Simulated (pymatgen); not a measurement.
# Rb seen with X-rays and with neutrons

Rb (space group Im3̄m, No. 229); a = 5.605 Å. The two patterns below are simulations from the same structure, for Co Kα radiation (1.7903 Å) and neutrons of 1.622 Å (without magnetic scattering). The axis Q = 4π sin θ/λ doesn’t depend on the wavelength, so lines of the same planes stand at the same place.

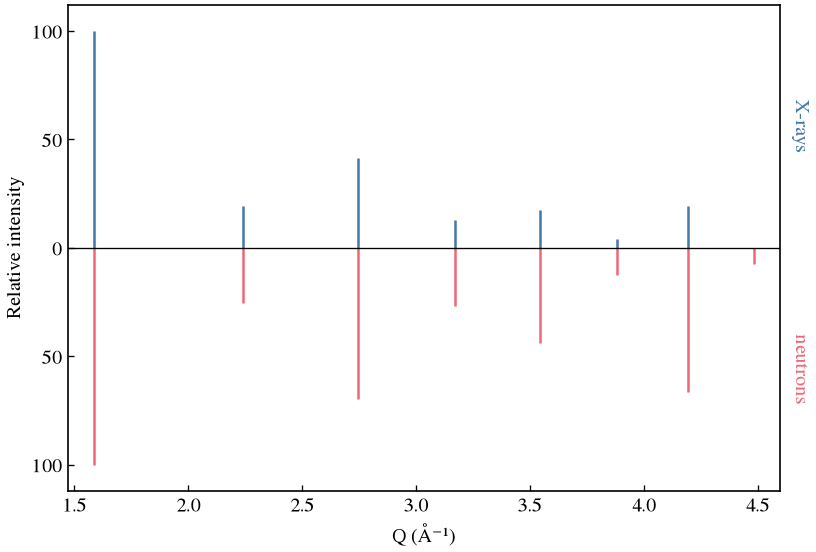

(110), at d = 3.963 Å, is the strongest line with both in the range shown. (321) goes from 19 % with X-rays to 67 % with neutrons. The X-ray pattern was computed with a B factor of 0.8 Å², the neutron pattern with the atoms at rest. Both patterns are scaled to their strongest line in the range shown; lines under about 2 % are missing.

Measured cost of the runs behind these results (pymatgen, Rb), all on 1 thread of Arm Neoverse N1, shared host:

| run | wall time |
| --- | --- |
| X-ray powder pattern | 2.9 s |
| neutron powder pattern | 3.1 s |
